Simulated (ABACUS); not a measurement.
System: Ca, space group Fm-3m (No. 225).

Starting cell:
```
Ca
1.0
     0.00000    2.79420    2.79420
     2.79420    0.00000    2.79420
     2.79420    2.79420    0.00000
Ca
1
Cartesian
  0.0000 0.0000 0.0000
```

Method: DFT in plane waves or numerical atomic orbitals with pseudopotentials, no spin polarisation; energies at scaled volumes of the given cell, shape and fractions fixed, counted from the fit's minimum, third-order Birch-Murnaghan fit (ABACUS 3.10.1). Level: PBE.

k mesh 7×7×7; occupations Fermi–Dirac; smearing width 0.05 eV; potentials SPMS ONCV 1.0 PBE; wave cutoff 1361 eV; density cutoff 5442 eV; program settings basis TZDP.

Describe the result: the energy and pressure against volume. The volume takes the values 41.01, 42.76, 44.50, 46.25 Å³/atom.

A third-order Birch–Murnaghan fit gives V0 = 42.31 Å³/atom, B0 = 17.1 GPa. The energy is 2.21 meV/atom at volume 41.01 Å³/atom and 17.41 meV/atom at 46.25 Å³/atom; the lowest computed point is at volume 42.76 Å³/atom (0.25 meV/atom), and no other minimum shows. The pressure falls from 0.56 GPa at volume 41.01 Å³/atom to −1.33 GPa at 46.25 Å³/atom, and changes sign near 42.3 Å³/atom.

| volume (Å³/atom) | energy (meV/atom) | pressure (GPa) |
| --- | --- | --- |
| 41.01 | 2.21 | 0.56 |
| 42.76 | 0.25 | −0.18 |
| 44.50 | 5.69 | −0.80 |
| 46.25 | 17.41 | −1.33 |

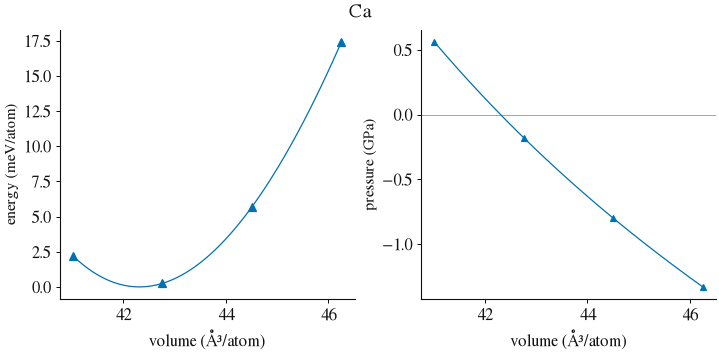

Limits of the calculation: home made orbitals.

Timing: 5 timed runs behind this (PBE equation of state) took 5.5 to 24 s of wall time each (median 6.3 s), on 4 MPI ranks of AMD EPYC 9R14 (Zen 4). Launch command: `OMP_NUM_THREADS=1 mpirun -np 4 abacus > log`. The hosts were shared with other jobs.
